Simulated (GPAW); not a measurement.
# The Mg K absorption edge of MgO in polarised light

MgO in the hexagonal space group P6₃mc, a = 3.308 Å and c = 4.983 Å. The nearest neighbours of the Mg atom in question are four O at 1.97 to 1.99 Å. GPAW gave the spectrum, with LDA and dipole transitions into the empty bands. One of the 12 atoms of the repeated cell carries a full core hole. Each line is drawn as a Gaussian of 0.9 eV full width that widens to 3.5 eV at 25 eV.

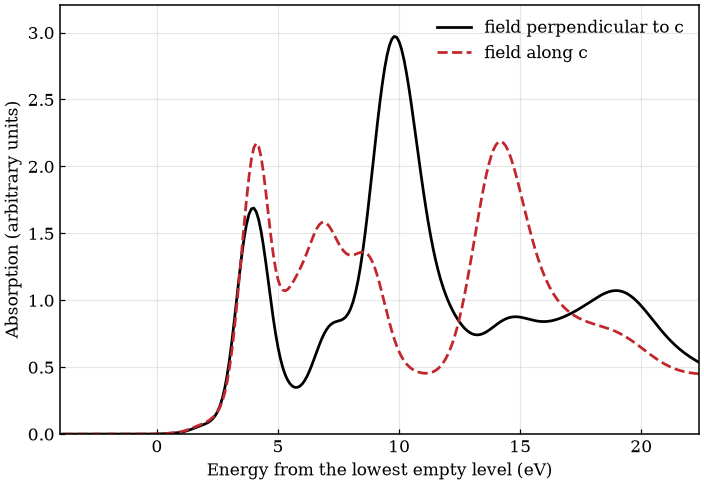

The highest maximum belongs to the field perpendicular to c, at 9.8 eV; the curve for the field along c peaks at 14.2 eV with 74 % of that height. The 1s level is round, so the dependence on direction comes from the empty p states alone. The curves are means over the equivalent atoms of the cell. The cell is small for a core hole: its images are 5.7 Å away. At the upper end the intensity may be too low, as the partial waves used there are incomplete. MgO normally takes another structure (Fm3̄m).

Values given without a source come from calculations.

What the underlying runs cost (GPAW, LDA, MgO, cutoff 500 eV), all on 4 MPI ranks of Intel Xeon Platinum 8488C (Sapphire Rapids), shared host:

| run | atoms | k-mesh | spectrum's k-mesh | empty bands | core hole | wall time |
| --- | --- | --- | --- | --- | --- | --- |
| SCF | 4 | 9×9×5 | – | – | – | 14 s |
| core-level spectrum | 12 | 4×4×4 | 5×5×5 | 87 | FCH | 2.1 min |
